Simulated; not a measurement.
# LiNa− (doublet): r2SCAN, PBE0 over a scan of the distance Li1–Na2, aug-cc-pVTZ

How well do these functionals follow the top wave-function level for LiNa− (doublet) over a scan of the distance Li1–Na2?

Computed with an electronic-structure code, Gaussian basis. Level: aug-cc-pVTZ, all electrons in the functionals.

The runs, in order: r2SCAN, PBE0, at 2.633 Å; 3.024 Å; 3.318 Å; 3.706 Å; 3.966 Å; 4.595 Å; 5.206 Å; 6.078 Å; 7.210 Å; 9.001 Å; 11.515 Å.

38 further runs of the same task are left out: 20 for a known fault of the program, 11 that didn't finish, 7 set aside as unsound or not needed.

## Step 1: The system

The geometry derives from a PBE0/def2-TZVPD stationary point (not a proven minimum). One bond is set to the value named and the two fragments are kept rigid.

2 atoms, charge -1, spin multiplicity 2.

Atoms are counted from 1 here; the program's logs count them from 0.

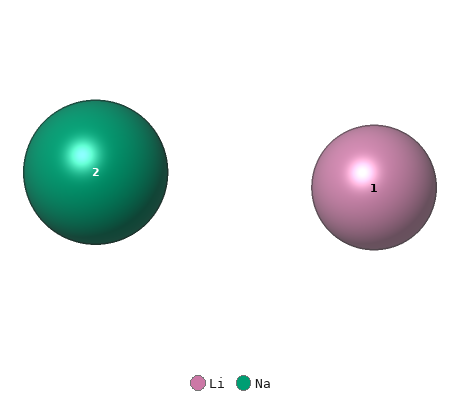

The geometry (lithium pink, sodium teal); atoms are numbered from 1 in the order of the file.

No dispersion term is added.

The geometry shown and the zero of energy belong to the point 3.318 Å. The yardstick, FCI, and other wave-function levels (R restricted, U unrestricted, valence and pair active spaces) come from earlier runs.

## Step 2: r2SCAN, 2.633 Å

in.yaml reads:

```yaml
crystal:
  periodic: [false, false, false]
  atoms:
    - {symbol: Li, position_ang: [0.000000, 0.000000, 0.000000]}
    - {symbol: Na, position_ang: [0.000000, 0.000000, 2.633000]}
basis:
  gaussian: {orbitals: aug-cc-pVTZ}
total_charge: -1
magnetization: {spin_polarized: true, initial_magnetization: 1}
hamiltonian: {xc: {name: r2SCAN}}
output: {forces: true}
```

The run is started by

```console
> dft run in.yaml --threads 1 --pin off --events-out ev --progress --plain --max-ram 2393MiB
```

The program printed:

```text
Functional definition: r2SCAN
  name "r2SCAN"
  cite "Furness, Kaplan, Ning, Perdew & Sun, J. Phys. Chem. Lett. 11, 8208 (2020) doi:10.1021/acs.jpclett.0c02405"
  cite "Furness, Kaplan, Ning, Perdew & Sun, J. Phys. Chem. Lett. 11, 9248 (2020) doi:10.1021/acs.jpclett.0c03077"
  parent r2scan
  parameter k0 = 0.174
  parameter k1 = 0.065
  parameter a1 = 4.9479
  exchange = r2scan_x(k0 = k0, k1 = k1, a1 = a1)
  correlation = r2scan_c
469 factors; their error is unknown
mean field evaluation 1: about -4619.5377 eV, gradient 1.7e0 eV
mean field evaluation 2: about -4619.6162 eV, gradient 9.2e-1 eV
mean field evaluation 4: about -4619.6409 eV, gradient 2.0e-1 eV
mean field evaluation 8: about -4619.6131 eV, gradient 1.5e-1 eV
mean field evaluation 16: about -4619.6135 eV, gradient 3.2e-4 eV
mean field evaluation 32: about -4619.1258 eV, gradient 7.9e-1 eV
mean field evaluation 64: about -4618.8816 eV, gradient 6.8e-1 eV
mean field evaluation 96: about -4617.3509 eV, gradient 2.7e0 eV
mean field evaluation 128: about -4619.3643 eV, gradient 1.9e0 eV
mean field -4619.61349752 eV, -169.7676647475 hartree, gradient 8.6e-6 eV, S^2 0.824811; 9 other end points of the search recorded, 0 dependent functions left out
the calculation of the forces begins
reference -4619.61378556 eV, -169.7676753327 hartree; 8, 7 occupied and 88, 89 virtual orbitals, 469 factors
Total energy: -4619.61378556 eV, -169.7676753327 hartree
Atom 0 at     0.000000     0.000000     0.000000 Å, force     0.000000     0.000000    -0.786387 eV/Å
Atom 1 at     0.000000     0.000000     2.633000 Å, force     0.000000    -0.000000     0.786387 eV/Å
Dipole moment:     0.000000     0.000000     0.680987 e Å
```

Run time: 52 s. Hardware: 1 thread of Arm Neoverse V1, shared host; peak memory 0.25 GiB.

From the report: ⟨S²⟩ of the determinant 0.825 (pure doublet: 0.75).

## Step 3: r2SCAN, 3.024 Å

in.yaml reads:

```yaml
crystal:
  periodic: [false, false, false]
  atoms:
    - {symbol: Li, position_ang: [0.000000, 0.000000, 0.000000]}
    - {symbol: Na, position_ang: [0.000000, 0.000000, 3.024000]}
basis:
  gaussian: {orbitals: aug-cc-pVTZ}
total_charge: -1
magnetization: {spin_polarized: true, initial_magnetization: 1}
hamiltonian: {xc: {name: r2SCAN}}
```

The command is unchanged.

The program printed, shortened:

```text
Functional definition: r2SCAN
  name "r2SCAN"
  cite "Furness, Kaplan, Ning, Perdew & Sun, J. Phys. Chem. Lett. 11, 8208 (2020) doi:10.1021/acs.jpclett.0c02405"
  cite "Furness, Kaplan, Ning, Perdew & Sun, J. Phys. Chem. Lett. 11, 9248 (2020) doi:10.1021/acs.jpclett.0c03077"
  parent r2scan
[...]
469 factors; their error is unknown
[...]
mean field -4619.80091602 eV, -169.7745522503 hartree, gradient 1.6e-5 eV, S^2 0.850394; 9 other end points of the search recorded, 0 dependent functions left out
reference -4619.80117070 eV, -169.7745616097 hartree; 8, 7 occupied and 88, 89 virtual orbitals, 469 factors
Total energy: -4619.80117070 eV, -169.7745616097 hartree
```

Run time: 46 s. Hardware: 1 thread of Arm Neoverse V1, shared host; peak memory 0.25 GiB.

From the report: ⟨S²⟩ of the determinant 0.850 (pure doublet: 0.75).

## Step 4: r2SCAN, 3.318 Å

Changes to in.yaml since step 3:

```diff
@@ -4,3 +4,3 @@
     - {symbol: Li, position_ang: [0.000000, 0.000000, 0.000000]}
-    - {symbol: Na, position_ang: [0.000000, 0.000000, 3.024000]}
+    - {symbol: Na, position_ang: [0.000000, 0.000000, 3.318000]}
 basis:
```

Same command.

The program printed, shortened:

```text
Functional definition: r2SCAN
  name "r2SCAN"
  cite "Furness, Kaplan, Ning, Perdew & Sun, J. Phys. Chem. Lett. 11, 8208 (2020) doi:10.1021/acs.jpclett.0c02405"
  cite "Furness, Kaplan, Ning, Perdew & Sun, J. Phys. Chem. Lett. 11, 9248 (2020) doi:10.1021/acs.jpclett.0c03077"
  parent r2scan
[...]
469 factors; their error is unknown
[...]
mean field -4619.83548729 eV, -169.7758227208 hartree, gradient 2.1e-5 eV, S^2 0.872929; 9 other end points of the search recorded, 0 dependent functions left out
reference -4619.83572514 eV, -169.7758314617 hartree; 8, 7 occupied and 88, 89 virtual orbitals, 469 factors
Total energy: -4619.83572514 eV, -169.7758314617 hartree
```

Wall time 47 s (1 thread of Arm Neoverse V1, shared host); peak memory 0.25 GiB.

From the report: ⟨S²⟩ of the determinant 0.873 (pure doublet: 0.75).

## Step 5: r2SCAN, 3.706 Å

Changes to in.yaml since step 4:

```diff
@@ -4,3 +4,3 @@
     - {symbol: Li, position_ang: [0.000000, 0.000000, 0.000000]}
-    - {symbol: Na, position_ang: [0.000000, 0.000000, 3.318000]}
+    - {symbol: Na, position_ang: [0.000000, 0.000000, 3.706000]}
 basis:
```

Launched as before.

The program printed, shortened:

```text
Functional definition: r2SCAN
  name "r2SCAN"
  cite "Furness, Kaplan, Ning, Perdew & Sun, J. Phys. Chem. Lett. 11, 8208 (2020) doi:10.1021/acs.jpclett.0c02405"
  cite "Furness, Kaplan, Ning, Perdew & Sun, J. Phys. Chem. Lett. 11, 9248 (2020) doi:10.1021/acs.jpclett.0c03077"
  parent r2scan
[...]
469 factors; their error is unknown
[...]
mean field -4619.81302291 eV, -169.7749971701 hartree, gradient 2.4e-5 eV, S^2 0.902895; 11 other end points of the search recorded, 0 dependent functions left out
reference -4619.81325116 eV, -169.7750055584 hartree; 8, 7 occupied and 88, 89 virtual orbitals, 469 factors
Total energy: -4619.81325116 eV, -169.7750055584 hartree
```

Run time: 41 s. Hardware: 1 thread of Arm Neoverse V1, shared host.

From the report: ⟨S²⟩ of the determinant 0.903 (pure doublet: 0.75).

From 3.318 Å: +2.2 kJ/mol.

## Step 6: r2SCAN, 3.966 Å

Changes to in.yaml since step 5:

```diff
@@ -4,3 +4,3 @@
     - {symbol: Li, position_ang: [0.000000, 0.000000, 0.000000]}
-    - {symbol: Na, position_ang: [0.000000, 0.000000, 3.706000]}
+    - {symbol: Na, position_ang: [0.000000, 0.000000, 3.966000]}
 basis:
```

Same command.

The program printed, shortened:

```text
Functional definition: r2SCAN
  name "r2SCAN"
  cite "Furness, Kaplan, Ning, Perdew & Sun, J. Phys. Chem. Lett. 11, 8208 (2020) doi:10.1021/acs.jpclett.0c02405"
  cite "Furness, Kaplan, Ning, Perdew & Sun, J. Phys. Chem. Lett. 11, 9248 (2020) doi:10.1021/acs.jpclett.0c03077"
  parent r2scan
[...]
469 factors; their error is unknown
[...]
mean field -4619.77719241 eV, -169.7736804236 hartree, gradient 1.4e-5 eV, S^2 0.922496; 11 other end points of the search recorded, 0 dependent functions left out
reference -4619.77742238 eV, -169.7736888750 hartree; 8, 7 occupied and 88, 89 virtual orbitals, 469 factors
Total energy: -4619.77742238 eV, -169.7736888750 hartree
```

It took 42 s on 1 thread of Arm Neoverse V1, shared host.

From the report: ⟨S²⟩ of the determinant 0.922 (pure doublet: 0.75).

From 3.318 Å: +5.6 kJ/mol.

## Step 7: r2SCAN, 4.595 Å

in.yaml reads:

```yaml
crystal:
  periodic: [false, false, false]
  atoms:
    - {symbol: Li, position_ang: [0.000000, 0.000000, 0.000000]}
    - {symbol: Na, position_ang: [0.000000, 0.000000, 4.595000]}
basis:
  gaussian: {orbitals: aug-cc-pVTZ}
total_charge: -1
magnetization: {spin_polarized: true, initial_magnetization: 1}
hamiltonian: {xc: {name: r2SCAN}}
output: {forces: true}
```

Launched as before.

The program printed, shortened:

```text
Functional definition: r2SCAN
  name "r2SCAN"
  cite "Furness, Kaplan, Ning, Perdew & Sun, J. Phys. Chem. Lett. 11, 8208 (2020) doi:10.1021/acs.jpclett.0c02405"
  cite "Furness, Kaplan, Ning, Perdew & Sun, J. Phys. Chem. Lett. 11, 9248 (2020) doi:10.1021/acs.jpclett.0c03077"
  parent r2scan
[...]
469 factors; their error is unknown
[...]
mean field -4619.67370055 eV, -169.7698771679 hartree, gradient 1.1e-5 eV, S^2 0.959085; 8 other end points of the search recorded, 0 dependent functions left out
[...]
reference -4619.67395930 eV, -169.7698866768 hartree; 8, 7 occupied and 88, 89 virtual orbitals, 469 factors
Total energy: -4619.67395930 eV, -169.7698866768 hartree
Atom 0 at     0.000000     0.000000     0.000000 Å, force    -0.000000    -0.000000     0.163167 eV/Å
Atom 1 at     0.000000     0.000000     4.595000 Å, force    -0.000000     0.000000    -0.163167 eV/Å
Dipole moment:     0.000000    -0.000000     1.371717 e Å
```

Wall time 30 s (1 thread of Arm Neoverse V1, shared host).

From the report: ⟨S²⟩ of the determinant 0.959 (pure doublet: 0.75).

From 3.318 Å: +15.6 kJ/mol.

## Step 8: r2SCAN, 5.206 Å

in.yaml reads:

```yaml
crystal:
  periodic: [false, false, false]
  atoms:
    - {symbol: Li, position_ang: [0.000000, 0.000000, 0.000000]}
    - {symbol: Na, position_ang: [0.000000, 0.000000, 5.206000]}
basis:
  gaussian: {orbitals: aug-cc-pVTZ}
total_charge: -1
magnetization: {spin_polarized: true, initial_magnetization: 1}
hamiltonian: {xc: {name: r2SCAN}}
```

Same command.

The program printed, shortened:

```text
Functional definition: r2SCAN
  name "r2SCAN"
  cite "Furness, Kaplan, Ning, Perdew & Sun, J. Phys. Chem. Lett. 11, 8208 (2020) doi:10.1021/acs.jpclett.0c02405"
  cite "Furness, Kaplan, Ning, Perdew & Sun, J. Phys. Chem. Lett. 11, 9248 (2020) doi:10.1021/acs.jpclett.0c03077"
  parent r2scan
[...]
469 factors; their error is unknown
[...]
mean field -4619.58147468 eV, -169.7664879298 hartree, gradient 8.4e-6 eV, S^2 0.966182; 11 other end points of the search recorded, 0 dependent functions left out
reference -4619.58176912 eV, -169.7664987504 hartree; 8, 7 occupied and 88, 89 virtual orbitals, 469 factors
Total energy: -4619.58176912 eV, -169.7664987504 hartree
```

Wall time 49 s (1 thread of Arm Neoverse V1, shared host).

From the report: ⟨S²⟩ of the determinant 0.966 (pure doublet: 0.75).

From 3.318 Å: +24.5 kJ/mol.

## Step 9: r2SCAN, 6.078 Å

Changes to in.yaml since step 8:

```diff
@@ -4,3 +4,3 @@
     - {symbol: Li, position_ang: [0.000000, 0.000000, 0.000000]}
-    - {symbol: Na, position_ang: [0.000000, 0.000000, 5.206000]}
+    - {symbol: Na, position_ang: [0.000000, 0.000000, 6.078000]}
 basis:
```

Same command.

The program printed, shortened:

```text
Functional definition: r2SCAN
  name "r2SCAN"
  cite "Furness, Kaplan, Ning, Perdew & Sun, J. Phys. Chem. Lett. 11, 8208 (2020) doi:10.1021/acs.jpclett.0c02405"
  cite "Furness, Kaplan, Ning, Perdew & Sun, J. Phys. Chem. Lett. 11, 9248 (2020) doi:10.1021/acs.jpclett.0c03077"
  parent r2scan
[...]
469 factors; their error is unknown
[...]
mean field -4619.48231208 eV, -169.7628437712 hartree, gradient 7.4e-6 eV, S^2 0.954482; 10 other end points of the search recorded, 0 dependent functions left out
reference -4619.48266089 eV, -169.7628565900 hartree; 8, 7 occupied and 88, 89 virtual orbitals, 469 factors
Total energy: -4619.48266089 eV, -169.7628565900 hartree
```

Wall time 54 s (1 thread of Arm Neoverse V1, shared host).

From the report: ⟨S²⟩ of the determinant 0.954 (pure doublet: 0.75).

From 3.318 Å: +34.1 kJ/mol.

## Step 10: r2SCAN, 7.210 Å

Changes to in.yaml since step 9:

```diff
@@ -4,3 +4,3 @@
     - {symbol: Li, position_ang: [0.000000, 0.000000, 0.000000]}
-    - {symbol: Na, position_ang: [0.000000, 0.000000, 6.078000]}
+    - {symbol: Na, position_ang: [0.000000, 0.000000, 7.210000]}
 basis:
```

Same command.

The program printed, shortened:

```text
Functional definition: r2SCAN
  name "r2SCAN"
  cite "Furness, Kaplan, Ning, Perdew & Sun, J. Phys. Chem. Lett. 11, 8208 (2020) doi:10.1021/acs.jpclett.0c02405"
  cite "Furness, Kaplan, Ning, Perdew & Sun, J. Phys. Chem. Lett. 11, 9248 (2020) doi:10.1021/acs.jpclett.0c03077"
  parent r2scan
[...]
469 factors; their error is unknown
[...]
mean field -4619.40891066 eV, -169.7601463188 hartree, gradient 8.6e-6 eV, S^2 0.921350; 14 other end points of the search recorded, 0 dependent functions left out
reference -4619.40930807 eV, -169.7601609234 hartree; 8, 7 occupied and 88, 89 virtual orbitals, 469 factors
Total energy: -4619.40930807 eV, -169.7601609234 hartree
```

Wall time 63 s (1 thread of Arm Neoverse V1, shared host).

From the report: ⟨S²⟩ of the determinant 0.921 (pure doublet: 0.75).

From 3.318 Å: +41.1 kJ/mol.

## Step 11: r2SCAN, 9.001 Å

in.yaml reads:

```yaml
crystal:
  periodic: [false, false, false]
  atoms:
    - {symbol: Li, position_ang: [0.000000, 0.000000, 0.000000]}
    - {symbol: Na, position_ang: [0.000000, 0.000000, 9.001000]}
basis:
  gaussian: {orbitals: aug-cc-pVTZ}
total_charge: -1
magnetization: {spin_polarized: true, initial_magnetization: 1}
hamiltonian: {xc: {name: r2SCAN}}
output: {forces: true}
```

Launched as before.

The program printed, shortened:

```text
Functional definition: r2SCAN
  name "r2SCAN"
  cite "Furness, Kaplan, Ning, Perdew & Sun, J. Phys. Chem. Lett. 11, 8208 (2020) doi:10.1021/acs.jpclett.0c02405"
  cite "Furness, Kaplan, Ning, Perdew & Sun, J. Phys. Chem. Lett. 11, 9248 (2020) doi:10.1021/acs.jpclett.0c03077"
  parent r2scan
[...]
469 factors; their error is unknown
[...]
mean field -4619.38009199 eV, -169.7590872523 hartree, gradient 8.8e-6 eV, S^2 0.855609; 13 other end points of the search recorded, 0 dependent functions left out
[...]
reference -4619.38052416 eV, -169.7591031344 hartree; 8, 7 occupied and 88, 89 virtual orbitals, 469 factors
Total energy: -4619.38052416 eV, -169.7591031344 hartree
Atom 0 at     0.000000     0.000000     0.000000 Å, force    -0.000000    -0.000000    -0.002835 eV/Å
Atom 1 at     0.000000     0.000000     9.001000 Å, force     0.000000     0.000000     0.002835 eV/Å
Dipole moment:    -0.000000    -0.000000     2.576985 e Å
```

Wall time 61 s (1 thread of Arm Neoverse V1, shared host).

From the report: ⟨S²⟩ of the determinant 0.856 (pure doublet: 0.75).

From 3.318 Å: +43.9 kJ/mol.

## Step 12: r2SCAN, 11.515 Å

Changes to in.yaml since step 11:

```diff
@@ -4,3 +4,3 @@
     - {symbol: Li, position_ang: [0.000000, 0.000000, 0.000000]}
-    - {symbol: Na, position_ang: [0.000000, 0.000000, 9.001000]}
+    - {symbol: Na, position_ang: [0.000000, 0.000000, 11.515000]}
 basis:
```

Launched as before.

The program printed, shortened:

```text
Functional definition: r2SCAN
  name "r2SCAN"
  cite "Furness, Kaplan, Ning, Perdew & Sun, J. Phys. Chem. Lett. 11, 8208 (2020) doi:10.1021/acs.jpclett.0c02405"
  cite "Furness, Kaplan, Ning, Perdew & Sun, J. Phys. Chem. Lett. 11, 9248 (2020) doi:10.1021/acs.jpclett.0c03077"
  parent r2scan
[...]
469 factors; their error is unknown
[...]
mean field -4619.41523891 eV, -169.7603788778 hartree, gradient 7.6e-8 eV, S^2 0.788403; 14 other end points of the search recorded, 0 dependent functions left out
[...]
reference -4619.41569293 eV, -169.7603955627 hartree; 8, 7 occupied and 88, 89 virtual orbitals, 469 factors
Total energy: -4619.41569293 eV, -169.7603955627 hartree
Atom 0 at     0.000000     0.000000     0.000000 Å, force     0.000000    -0.000000    -0.018742 eV/Å
Atom 1 at     0.000000     0.000000    11.515000 Å, force     0.000000     0.000000     0.018742 eV/Å
Dipole moment:    -0.000000    -0.000000     3.241508 e Å
```

Wall time 69 s (1 thread of Arm Neoverse V1, shared host).

From the report: ⟨S²⟩ of the determinant 0.788 (pure doublet: 0.75).

From 3.318 Å: +40.5 kJ/mol.

## Step 13: PBE0, 2.633 Å

in.yaml reads:

```yaml
crystal:
  periodic: [false, false, false]
  atoms:
    - {symbol: Li, position_ang: [0.000000, 0.000000, 0.000000]}
    - {symbol: Na, position_ang: [0.000000, 0.000000, 2.633000]}
basis:
  gaussian: {orbitals: aug-cc-pVTZ}
total_charge: -1
magnetization: {spin_polarized: true, initial_magnetization: 1}
hamiltonian: {xc: {name: PBE0}}
output: {forces: true, orbitals: {seedname: orbitals}}
```

Launched as before.

The program printed, shortened:

```text
Functional definition: PBE0
  name "PBE0"
  cite "Adamo & Barone, J. Chem. Phys. 110, 6158 (1999) doi:10.1063/1.478522"
  cite "Perdew, Burke & Ernzerhof, Phys. Rev. Lett. 77, 3865 (1996) doi:10.1103/PhysRevLett.77.3865"
  parent pbe
[...]
469 factors; their error is unknown
[...]
mean field -4617.43182468 eV, -169.6874897493 hartree, gradient 1.2e-5 eV, S^2 0.808574; 10 other end points of the search recorded, 0 dependent functions left out
[...]
reference -4617.43185670 eV, -169.6874909260 hartree; 8, 7 occupied and 88, 89 virtual orbitals, 469 factors
Total energy: -4617.43185670 eV, -169.6874909260 hartree
Atom 0 at     0.000000     0.000000     0.000000 Å, force     0.000000    -0.000000    -0.743345 eV/Å
Atom 1 at     0.000000     0.000000     2.633000 Å, force    -0.000000     0.000000     0.743345 eV/Å
Dipole moment:     0.000000     0.000000     0.728255 e Å
```

Run time: 19 s. Hardware: 1 thread of Arm Neoverse V1, shared host.

From the report: ⟨S²⟩ of the determinant 0.809 (pure doublet: 0.75).

## Step 14: PBE0, 3.024 Å

in.yaml reads:

```yaml
crystal:
  periodic: [false, false, false]
  atoms:
    - {symbol: Li, position_ang: [0.000000, 0.000000, 0.000000]}
    - {symbol: Na, position_ang: [0.000000, 0.000000, 3.024000]}
basis:
  gaussian: {orbitals: aug-cc-pVTZ}
total_charge: -1
magnetization: {spin_polarized: true, initial_magnetization: 1}
hamiltonian: {xc: {name: PBE0}}
output: {orbitals: {seedname: orbitals}}
```

Same command.

The program printed, shortened:

```text
Functional definition: PBE0
  name "PBE0"
  cite "Adamo & Barone, J. Chem. Phys. 110, 6158 (1999) doi:10.1063/1.478522"
  cite "Perdew, Burke & Ernzerhof, Phys. Rev. Lett. 77, 3865 (1996) doi:10.1103/PhysRevLett.77.3865"
  parent pbe
[...]
469 factors; their error is unknown
[...]
mean field -4617.60367436 eV, -169.6938051086 hartree, gradient 3.7e-5 eV, S^2 0.829824; 11 other end points of the search recorded, 0 dependent functions left out
reference -4617.60370820 eV, -169.6938063523 hartree; 8, 7 occupied and 88, 89 virtual orbitals, 469 factors
Total energy: -4617.60370820 eV, -169.6938063523 hartree
```

Wall time 19 s (1 thread of Arm Neoverse V1, shared host).

From the report: ⟨S²⟩ of the determinant 0.830 (pure doublet: 0.75).

## Step 15: PBE0, 3.318 Å

Changes to in.yaml since step 14:

```diff
@@ -4,3 +4,3 @@
     - {symbol: Li, position_ang: [0.000000, 0.000000, 0.000000]}
-    - {symbol: Na, position_ang: [0.000000, 0.000000, 3.024000]}
+    - {symbol: Na, position_ang: [0.000000, 0.000000, 3.318000]}
 basis:
```

Same command.

The program printed, shortened:

```text
Functional definition: PBE0
  name "PBE0"
  cite "Adamo & Barone, J. Chem. Phys. 110, 6158 (1999) doi:10.1063/1.478522"
  cite "Perdew, Burke & Ernzerhof, Phys. Rev. Lett. 77, 3865 (1996) doi:10.1103/PhysRevLett.77.3865"
  parent pbe
[...]
469 factors; their error is unknown
[...]
mean field -4617.62892895 eV, -169.6947331977 hartree, gradient 3.2e-5 eV, S^2 0.846047; 11 other end points of the search recorded, 0 dependent functions left out
reference -4617.62896385 eV, -169.6947344802 hartree; 8, 7 occupied and 88, 89 virtual orbitals, 469 factors
Total energy: -4617.62896385 eV, -169.6947344802 hartree
```

It took 20 s on 1 thread of Arm Neoverse V1, shared host.

From the report: ⟨S²⟩ of the determinant 0.846 (pure doublet: 0.75).

## Step 16: PBE0, 3.706 Å

Changes to in.yaml since step 15:

```diff
@@ -4,3 +4,3 @@
     - {symbol: Li, position_ang: [0.000000, 0.000000, 0.000000]}
-    - {symbol: Na, position_ang: [0.000000, 0.000000, 3.318000]}
+    - {symbol: Na, position_ang: [0.000000, 0.000000, 3.706000]}
 basis:
```

Same command.

The program printed, shortened:

```text
Functional definition: PBE0
  name "PBE0"
  cite "Adamo & Barone, J. Chem. Phys. 110, 6158 (1999) doi:10.1063/1.478522"
  cite "Perdew, Burke & Ernzerhof, Phys. Rev. Lett. 77, 3865 (1996) doi:10.1103/PhysRevLett.77.3865"
  parent pbe
[...]
469 factors; their error is unknown
[...]
mean field -4617.59696421 eV, -169.6935585151 hartree, gradient 3.9e-5 eV, S^2 0.865679; 11 other end points of the search recorded, 0 dependent functions left out
reference -4617.59700026 eV, -169.6935598400 hartree; 8, 7 occupied and 88, 89 virtual orbitals, 469 factors
Total energy: -4617.59700026 eV, -169.6935598400 hartree
```

It took 16 s on 1 thread of Arm Neoverse V1, shared host.

From the report: ⟨S²⟩ of the determinant 0.866 (pure doublet: 0.75).

From 3.318 Å: +3.1 kJ/mol.

## Step 17: PBE0, 3.966 Å

Changes to in.yaml since step 16:

```diff
@@ -4,3 +4,3 @@
     - {symbol: Li, position_ang: [0.000000, 0.000000, 0.000000]}
-    - {symbol: Na, position_ang: [0.000000, 0.000000, 3.706000]}
+    - {symbol: Na, position_ang: [0.000000, 0.000000, 3.966000]}
 basis:
```

The command is unchanged.

The program printed, shortened:

```text
Functional definition: PBE0
  name "PBE0"
  cite "Adamo & Barone, J. Chem. Phys. 110, 6158 (1999) doi:10.1063/1.478522"
  cite "Perdew, Burke & Ernzerhof, Phys. Rev. Lett. 77, 3865 (1996) doi:10.1103/PhysRevLett.77.3865"
  parent pbe
[...]
469 factors; their error is unknown
[...]
mean field -4617.55576144 eV, -169.6920443413 hartree, gradient 3.1e-5 eV, S^2 0.876779; 11 other end points of the search recorded, 0 dependent functions left out
reference -4617.55579817 eV, -169.6920456909 hartree; 8, 7 occupied and 88, 89 virtual orbitals, 469 factors
Total energy: -4617.55579817 eV, -169.6920456909 hartree
```

It took 14 s on 1 thread of Arm Neoverse V1, shared host.

From the report: ⟨S²⟩ of the determinant 0.877 (pure doublet: 0.75).

From 3.318 Å: +7.1 kJ/mol.

(Part 1 of 2 ends here.)
